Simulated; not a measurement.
# Run report: BSiH$_{4}$O, geometry relaxation

BSiH$_{4}$O, multiplicity 2, computed with UKS PBE0-D4/def2-TZVP.

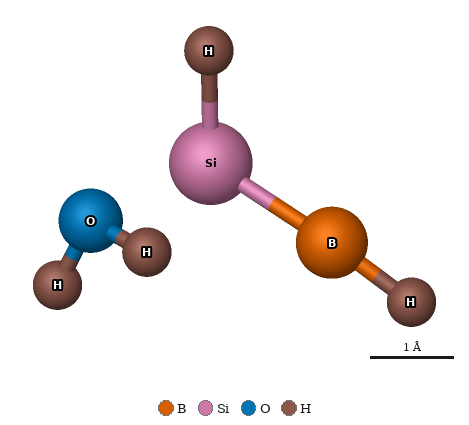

Fig. 1: The structure as given in the input (ball-and-stick view, seen at a tilt). Bond lengths as drawn: B–H 1.21 Å, B–Si 1.89 Å, H–O 0.98 to 0.99 Å and H–Si 1.52 Å.

## The input
```yaml
crystal:
  periodic: [false, false, false]
  atoms:
    - {symbol: B, position_ang: [-0.815272, 0.504248, -0.131687]}
    - {symbol: Si, position_ang: [0.233344, 0.138919, 1.394263]}
    - {symbol: O, position_ang: [1.796259, -0.990141, 0.374493]}
    - {symbol: H, position_ang: [1.496020, -1.921463, 0.438304]}
    - {symbol: H, position_ang: [-1.793014, 0.584252, -0.838786]}
    - {symbol: H, position_ang: [1.210369, 1.281267, 1.598745]}
    - {symbol: H, position_ang: [1.504492, -0.709684, -0.525412]}
basis:
  gaussian: {orbitals: def2-TZVP}
magnetization: {spin_polarized: true, initial_magnetization: 1}
hamiltonian: {xc: pbe0, dispersion: d4}
relax: {f_tol: 0.005, max_steps: 200}
```

Launch command:
```bash
dft run in.yaml --threads 2 --pin off --events-out ev --progress --plain --max-ram 4352MiB
```

## Output
```
Functional definition: PBE0
  name "PBE0"
  cite "Adamo & Barone, J. Chem. Phys. 110, 6158 (1999) doi:10.1063/1.478522"
  cite "Perdew, Burke & Ernzerhof, Phys. Rev. Lett. 77, 3865 (1996) doi:10.1103/PhysRevLett.77.3865"
  parent pbe
  parameter a = 0.25
  parameter kappa = 0.804
  parameter beta = 0.06672455060314922
  exchange = (1 - a)*pbe_x(kappa = kappa, mu = beta*pi^2/3) + a*exact_x
  correlation = pbe_c(beta = beta)
764 factors; their error is unknown
mean field evaluation 1: about -10653.0097 eV, gradient 3.2e1 eV
mean field evaluation 2: about -10648.6473 eV, gradient 4.6e1 eV
mean field evaluation 4: about -10657.1376 eV, gradient 1.4e0 eV
mean field evaluation 8: about -10657.1561 eV, gradient 1.0e-1 eV
mean field evaluation 16: about -10657.1906 eV, gradient 2.9e-3 eV
mean field evaluation 32: about -10657.1489 eV, gradient 5.8e-1 eV
mean field -10657.19064636 eV, -391.6445325505 hartree, gradient 3.8e-5 eV, S^2 0.767244; 4 other end points of the search recorded, 0 dependent functions left out
the calculation of the forces begins
reference -10657.19067794 eV, -391.6445337109 hartree; 16, 15 occupied and 107, 108 virtual orbitals, 764 factors
relax step   1: F+E_penalty+E_count = -10657.28903606 eV  Δ(F+E_penalty+E_count) = +0.000e0 eV  max|allowed force component| = 6.669e-1 eV/Å  Δτ_max = 0.0000 Å  (68 SCF iters, accepted)
these checks for a lower state are left out or cut short: starts, cluster_reference, orbital_swaps, neighbouring_geometries, increment
764 factors; their error is unknown
mean field -10657.21766287 eV, -391.6455253890 hartree, gradient 2.4e-5 eV, S^2 0.766560; 0 other end points of the search recorded, 0 dependent functions left out
the calculation of the forces begins
reference -10657.21769442 eV, -391.6455265485 hartree; 16, 15 occupied and 107, 108 virtual orbitals, 764 factors
relax step   2: F+E_penalty+E_count = -10657.31588875 eV  Δ(F+E_penalty+E_count) = -2.685e-2 eV  max|allowed force component| = 3.410e-1 eV/Å  Δτ_max = 0.0709 Å  (43 SCF iters, accepted)
these checks for a lower state are left out or cut short: starts, cluster_reference, orbital_swaps, neighbouring_geometries, increment
764 factors; their error is unknown
mean field -10657.22555662 eV, -391.6458154790 hartree, gradient 2.5e-5 eV, S^2 0.765736; 0 other end points of the search recorded, 0 dependent functions left out
the calculation of the forces begins
reference -10657.22558817 eV, -391.6458166381 hartree; 16, 15 occupied and 107, 108 virtual orbitals, 764 factors
relax step   3: F+E_penalty+E_count = -10657.32359535 eV  Δ(F+E_penalty+E_count) = -7.707e-3 eV  max|allowed force component| = 1.294e-1 eV/Å  Δτ_max = 0.0323 Å  (46 SCF iters, accepted)
these checks for a lower state are left out or cut short: starts, cluster_reference, orbital_swaps, neighbouring_geometries, increment
764 factors; their error is unknown
mean field -10657.22728921 eV, -391.6458791503 hartree, gradient 1.7e-5 eV, S^2 0.764981; 0 other end points of the search recorded, 0 dependent functions left out
the calculation of the forces begins
reference -10657.22732069 eV, -391.6458803073 hartree; 16, 15 occupied and 107, 108 virtual orbitals, 764 factors
relax step   4: F+E_penalty+E_count = -10657.32544133 eV  Δ(F+E_penalty+E_count) = -1.846e-3 eV  max|allowed force component| = 5.893e-2 eV/Å  Δτ_max = 0.0239 Å  (46 SCF iters, accepted)
these checks for a lower state are left out or cut short: starts, cluster_reference, orbital_swaps, neighbouring_geometries, increment
764 factors; their error is unknown
mean field evaluation 64: about -10657.2288 eV, gradient 1.8e-5 eV
mean field -10657.22879712 eV, -391.6459345650 hartree, gradient 1.8e-5 eV, S^2 0.765001; 0 other end points of the search recorded, 0 dependent functions left out
the calculation of the forces begins
reference -10657.22882862 eV, -391.6459357225 hartree; 16, 15 occupied and 107, 108 virtual orbitals, 764 factors
relax step   5: F+E_penalty+E_count = -10657.32672686 eV  Δ(F+E_penalty+E_count) = -1.286e-3 eV  max|allowed force component| = 2.957e-2 eV/Å  Δτ_max = 0.0239 Å  (46 SCF iters, accepted)
these checks for a lower state are left out or cut short: starts, cluster_reference, orbital_swaps, neighbouring_geometries, increment
764 factors; their error is unknown
mean field -10657.22906020 eV, -391.6459442331 hartree, gradient 2.4e-5 eV, S^2 0.764948; 0 other end points of the search recorded, 0 dependent functions left out
the calculation of the forces begins
reference -10657.22909170 eV, -391.6459453905 hartree; 16, 15 occupied and 107, 108 virtual orbitals, 764 factors
relax step   6: F+E_penalty+E_count = -10657.32693391 eV  Δ(F+E_penalty+E_count) = -2.070e-4 eV  max|allowed force component| = 1.117e-2 eV/Å  Δτ_max = 0.0146 Å  (44 SCF iters, accepted)
these checks for a lower state are left out or cut short: starts, cluster_reference, orbital_swaps, neighbouring_geometries, increment
764 factors; their error is unknown
mean field -10657.22919041 eV, -391.6459490181 hartree, gradient 1.8e-5 eV, S^2 0.764820; 0 other end points of the search recorded, 0 dependent functions left out
the calculation of the forces begins
reference -10657.22922190 eV, -391.6459501753 hartree; 16, 15 occupied and 107, 108 virtual orbitals, 764 factors
relax step   7: F+E_penalty+E_count = -10657.32704422 eV  Δ(F+E_penalty+E_count) = -1.103e-4 eV  max|allowed force component| = 1.864e-2 eV/Å  Δτ_max = 0.0156 Å  (43 SCF iters, accepted)
these checks for a lower state are left out or cut short: starts, cluster_reference, orbital_swaps, neighbouring_geometries, increment
764 factors; their error is unknown
mean field -10657.22924386 eV, -391.6459509824 hartree, gradient 1.8e-5 eV, S^2 0.764692; 0 other end points of the search recorded, 0 dependent functions left out
the calculation of the forces begins
reference -10657.22927534 eV, -391.6459521393 hartree; 16, 15 occupied and 107, 108 virtual orbitals, 764 factors
relax step   8: F+E_penalty+E_count = -10657.32712149 eV  Δ(F+E_penalty+E_count) = -7.727e-5 eV  max|allowed force component| = 2.130e-2 eV/Å  Δτ_max = 0.0161 Å  (43 SCF iters, accepted)
these checks for a lower state are left out or cut short: starts, cluster_reference, orbital_swaps, neighbouring_geometries, increment
764 factors; their error is unknown
mean field -10657.22926342 eV, -391.6459517013 hartree, gradient 1.6e-5 eV, S^2 0.764570; 0 other end points of the search recorded, 0 dependent functions left out
the calculation of the forces begins
reference -10657.22929490 eV, -391.6459528582 hartree; 16, 15 occupied and 107, 108 virtual orbitals, 764 factors
relax step   9: F+E_penalty+E_count = -10657.32715319 eV  Δ(F+E_penalty+E_count) = -3.170e-5 eV  max|allowed force component| = 1.362e-2 eV/Å  Δτ_max = 0.0110 Å  (45 SCF iters, accepted)
these checks for a lower state are left out or cut short: starts, cluster_reference, orbital_swaps, neighbouring_geometries, increment
764 factors; their error is unknown
mean field evaluation 96: about -10657.2292 eV, gradient 8.2e-5 eV
mean field -10657.22923194 eV, -391.6459505443 hartree, gradient 2.1e-5 eV, S^2 0.764541; 0 other end points of the search recorded, 0 dependent functions left out
the calculation of the forces begins
reference -10657.22926341 eV, -391.6459517010 hartree; 16, 15 occupied and 107, 108 virtual orbitals, 764 factors
relax step  10: F+E_penalty+E_count = -10657.32715167 eV  Δ(F+E_penalty+E_count) = +1.526e-6 eV  max|allowed force component| = 1.089e-2 eV/Å  Δτ_max = 0.0088 Å  (45 SCF iters, rejected (line search))
these checks for a lower state are left out or cut short: starts, cluster_reference, orbital_swaps, neighbouring_geometries, increment
764 factors; their error is unknown
mean field -10657.22925974 eV, -391.6459515661 hartree, gradient 2.1e-5 eV, S^2 0.764582; 0 other end points of the search recorded, 0 dependent functions left out
the calculation of the forces begins
reference -10657.22929122 eV, -391.6459527230 hartree; 16, 15 occupied and 107, 108 virtual orbitals, 764 factors
relax step  11: F+E_penalty+E_count = -10657.32716551 eV  Δ(F+E_penalty+E_count) = -1.232e-5 eV  max|allowed force component| = 4.431e-3 eV/Å  Δτ_max = 0.0042 Å  (33 SCF iters, accepted)
764 factors; their error is unknown
mean field evaluation 128: about -10657.2293 eV, gradient 6.0e-4 eV
```

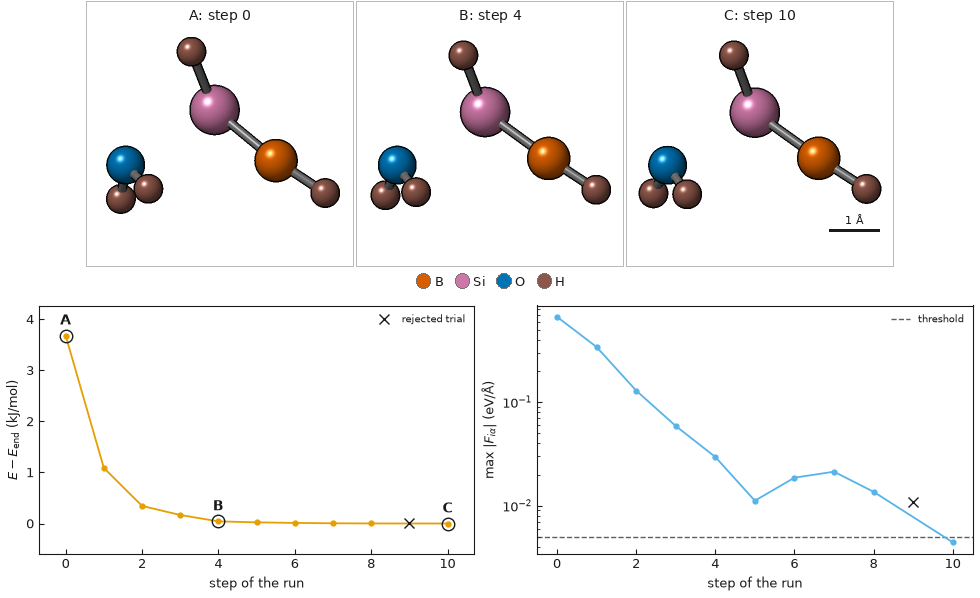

Fig. 2: Frames of the relaxation (ball-and-stick view, seen at a tilt) above the curves, on which the letters mark them (the first geometry is step 0 here and step 1 in the log).

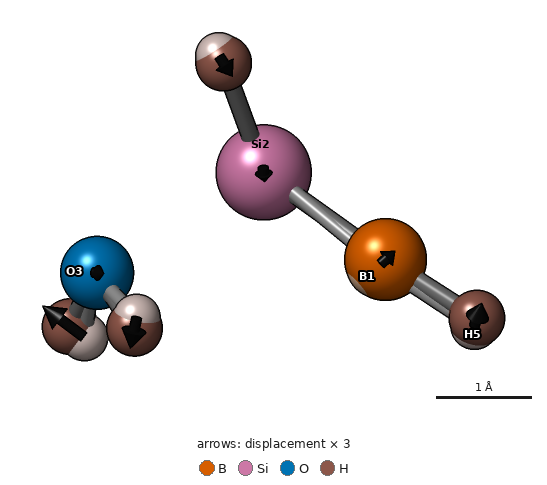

Fig. 3: Start (faint) and end (solid) with the displacements as black arrows, magnified 3 times (ball-and-stick view, seen at a tilt). The two geometries are laid on each other by the best rigid fit. The largest move after the best rigid fit is that of H4, 0.19 Å. By element the largest moves are H 0.19 Å, B 0.07 Å, Si 0.06 Å, O 0.05 Å. Distances before and after: B1–H5 1.209 → 1.187 Å, O3–H7 0.987 → 0.968 Å, Si2–H6 1.517 → 1.500 Å, O3–H4 0.981 → 0.965 Å. Among the angles that change: B1–Si2–H6 108.7° → 104.7°, Si2–B1–H5 159.2° → 162.8°, H4–O3–H7 103.8° → 106.5°. The energy falls by 3.68 kJ/mol in 10 geometry steps. Largest force component: 0.67 eV/Å at the start, 0.0044 eV/Å at the end. The line search rejected the trial step at point 9 (counted from 0) and went back. (Atoms are counted from 1 in the order of the input.)

```
mean field -10657.22925974 eV, -391.6459515661 hartree, gradient 2.8e-5 eV, S^2 0.764582; 5 other end points of the search recorded, 0 dependent functions left out
the calculation of the forces begins
reference -10657.22929122 eV, -391.6459527230 hartree; 16, 15 occupied and 107, 108 virtual orbitals, 764 factors
Total energy: -10657.32719699 eV, -391.6495506936 hartree
Atom 0 at    -0.856179     0.551614    -0.096852 Å, force     0.000055    -0.000920     0.000134 eV/Å
Atom 1 at     0.205478     0.086169     1.380048 Å, force    -0.000833    -0.000063     0.000077 eV/Å
Atom 2 at     1.769105    -0.960484     0.347652 Å, force    -0.001119    -0.004431    -0.002298 eV/Å
Atom 3 at     1.659463    -1.901943     0.527485 Å, force     0.001063     0.003839     0.000211 eV/Å
Atom 4 at    -1.777102     0.689752    -0.833254 Å, force    -0.000837     0.000649    -0.000720 eV/Å
Atom 5 at     1.144825     1.242528     1.552686 Å, force     0.001200    -0.000034     0.000043 eV/Å
Atom 6 at     1.486607    -0.820238    -0.567845 Å, force     0.000471     0.000961     0.002553 eV/Å
Dipole moment:     0.337270    -0.493619    -0.382628 e Å
```

## Trajectory as extended XYZ (Å, eV, eV/Å), 11 frames, from step=1 to step=11
```
7
Properties=species:S:1:pos:R:3:forces:R:3 step=1 energy=-10657.28904
B    -0.8153    0.5042   -0.1317   -0.3030   0.0649  -0.0862
Si    0.2333    0.1389    1.3943    0.0954   0.1339  -0.1276
O     1.7963   -0.9901    0.3745   -0.5918  -0.4335  -0.6632
H     1.4960   -1.9215    0.4383    0.2770   0.6567   0.0462
H    -1.7930    0.5843   -0.8388    0.4348  -0.0348   0.2860
H     1.2104    1.2813    1.5987   -0.1888  -0.2317  -0.1222
H     1.5045   -0.7097   -0.5254    0.2764  -0.1555   0.6669
7
Properties=species:S:1:pos:R:3:forces:R:3 step=2 energy=-10657.31589
B    -0.8318    0.5342   -0.1213   -0.1224  -0.0402   0.0323
Si    0.2103    0.1164    1.3875    0.0950   0.0554  -0.0777
O     1.7934   -0.9717    0.3722   -0.3410  -0.3257  -0.3275
H     1.5569   -1.9096    0.4725    0.1489   0.3117   0.0445
H    -1.7878    0.6200   -0.8297    0.1366   0.0240   0.0456
H     1.1923    1.2409    1.5591   -0.0725  -0.0205  -0.0006
H     1.4989   -0.7428   -0.5302    0.1553  -0.0046   0.2834
7
Properties=species:S:1:pos:R:3:forces:R:3 step=3 energy=-10657.32359
B    -0.8457    0.5436   -0.1098    0.0261  -0.0383   0.0894
Si    0.2073    0.1111    1.3826    0.0099  -0.0353  -0.0287
O     1.7860   -0.9760    0.3689   -0.1294  -0.1122  -0.0989
H     1.5874   -1.9155    0.4814    0.0501   0.0783   0.0661
H    -1.7860    0.6451   -0.8232   -0.0323   0.0263  -0.0664
H     1.1675    1.2471    1.5488    0.0232   0.0331   0.0061
H     1.5157   -0.7681   -0.5389    0.0524   0.0481   0.0323
7
Properties=species:S:1:pos:R:3:forces:R:3 step=4 energy=-10657.32544
B    -0.8483    0.5301   -0.0967    0.0169   0.0536   0.0166
Si    0.2094    0.1081    1.3919    0.0364  -0.0589  -0.0029
O     1.7651   -0.9694    0.3592    0.0245   0.0432   0.0533
H     1.5913   -1.9079    0.4919    0.0006  -0.0538   0.0086
H    -1.7692    0.6499   -0.8318   -0.0580  -0.0016  -0.0385
H     1.1672    1.2499    1.5503   -0.0042   0.0134  -0.0111
H     1.5166   -0.7732   -0.5548   -0.0162   0.0041  -0.0260
7
Properties=species:S:1:pos:R:3:forces:R:3 step=5 energy=-10657.32673
B    -0.8595    0.5456   -0.0939    0.0130   0.0113   0.0019
Si    0.2072    0.1004    1.3831    0.0025  -0.0296   0.0103
O     1.7707   -0.9721    0.3619    0.0048   0.0295   0.0245
H     1.6130   -1.9132    0.5007   -0.0036  -0.0183   0.0042
H    -1.7817    0.6652   -0.8306   -0.0180   0.0008  -0.0126
H     1.1590    1.2467    1.5432    0.0069   0.0117  -0.0020
H     1.5235   -0.7852   -0.5545   -0.0057  -0.0054  -0.0263
7
Properties=species:S:1:pos:R:3:forces:R:3 step=6 energy=-10657.32693
B    -0.8619    0.5509   -0.0927   -0.0042   0.0002  -0.0098
Si    0.2059    0.0961    1.3814    0.0016  -0.0112   0.0070
O     1.7704   -0.9700    0.3595   -0.0011   0.0073  -0.0006
H     1.6253   -1.9121    0.5084   -0.0014   0.0059  -0.0011
H    -1.7838    0.6724   -0.8311    0.0040   0.0018   0.0032
H     1.1548    1.2455    1.5437    0.0027   0.0041   0.0002
H     1.5215   -0.7955   -0.5594   -0.0016  -0.0082   0.0011
7
Properties=species:S:1:pos:R:3:forces:R:3 step=7 energy=-10657.32704
B    -0.8620    0.5528   -0.0932   -0.0067  -0.0014  -0.0112
Si    0.2052    0.0919    1.3802    0.0017   0.0001   0.0029
O     1.7703   -0.9665    0.3556   -0.0056  -0.0113  -0.0120
H     1.6380   -1.9087    0.5169    0.0019   0.0186  -0.0033
H    -1.7836    0.6803   -0.8317    0.0107   0.0002   0.0090
H     1.1508    1.2441    1.5463   -0.0022  -0.0014   0.0000
H     1.5136   -0.8064   -0.5642    0.0002  -0.0048   0.0146
7
Properties=species:S:1:pos:R:3:forces:R:3 step=8 energy=-10657.32712
B    -0.8592    0.5527   -0.0947   -0.0073  -0.0028  -0.0074
Si    0.2054    0.0881    1.3800    0.0026   0.0052   0.0004
O     1.7699   -0.9627    0.3510   -0.0076  -0.0213  -0.0143
H     1.6489   -1.9045    0.5236    0.0051   0.0196  -0.0026
H    -1.7804    0.6856   -0.8324    0.0076   0.0010   0.0059
H     1.1473    1.2430    1.5497   -0.0024  -0.0021   0.0009
H     1.5004   -0.8150   -0.5673    0.0019   0.0005   0.0172
7
Properties=species:S:1:pos:R:3:forces:R:3 step=9 energy=-10657.32715
B    -0.8574    0.5514   -0.0965    0.0016   0.0023  -0.0022
Si    0.2057    0.0863    1.3795   -0.0019   0.0007   0.0010
O     1.7699   -0.9610    0.3482   -0.0063  -0.0134  -0.0090
H     1.6573   -1.9025    0.5274    0.0034   0.0136  -0.0012
H    -1.7786    0.6903   -0.8326    0.0012  -0.0019   0.0022
H     1.1446    1.2432    1.5524   -0.0001  -0.0027  -0.0019
H     1.4908   -0.8203   -0.5684    0.0020   0.0014   0.0110
7
Properties=species:S:1:pos:R:3:forces:R:3 step=10 energy=-10657.32715 accepted=F
B    -0.8557    0.5509   -0.0974    0.0018   0.0006   0.0006
Si    0.2048    0.0849    1.3802    0.0042   0.0010  -0.0001
O     1.7688   -0.9586    0.3469   -0.0032  -0.0109  -0.0022
H     1.6627   -1.8999    0.5295    0.0025   0.0037  -0.0014
H    -1.7760    0.6914   -0.8339   -0.0041   0.0004  -0.0023
H     1.1455    1.2401    1.5523   -0.0026   0.0043   0.0030
H     1.4821   -0.8214   -0.5678    0.0015   0.0010   0.0024
7
Properties=species:S:1:pos:R:3:forces:R:3 step=11 energy=-10657.32717
B    -0.8562    0.5516   -0.0969    0.0001  -0.0009   0.0001
Si    0.2055    0.0862    1.3800   -0.0008  -0.0001   0.0001
O     1.7691   -0.9605    0.3477   -0.0011  -0.0044  -0.0023
H     1.6595   -1.9019    0.5275    0.0011   0.0038   0.0002
H    -1.7771    0.6898   -0.8333   -0.0008   0.0006  -0.0007
H     1.1448    1.2425    1.5527    0.0012   0.0000   0.0000
H     1.4866   -0.8202   -0.5678    0.0005   0.0010   0.0026
```

## Results in brief

```json
{"quantity": "outcome", "value": "converged"}
{"quantity": "total energy", "value": "−10657.3272 eV"}
{"quantity": "mean-field energy", "value": "−10657.2293 eV"}
{"quantity": "dispersion energy", "value": "−0.0979 eV"}
{"quantity": "⟨S²⟩", "value": "0.765"}
{"quantity": "SCF solution under orbital rotations", "value": "stable"}
{"quantity": "largest force (length of the vector) at the end", "value": "0.005 eV/Å"}
{"quantity": "dipole moment", "value": "3.41 D"}
{"quantity": "hardware", "value": "2 threads of Arm Neoverse V1, 23 GiB of memory available, shared host"}
{"quantity": "wall time", "value": "39 s (CPU time 74 s)"}
{"quantity": "peak memory", "value": "0.23 GiB"}
```
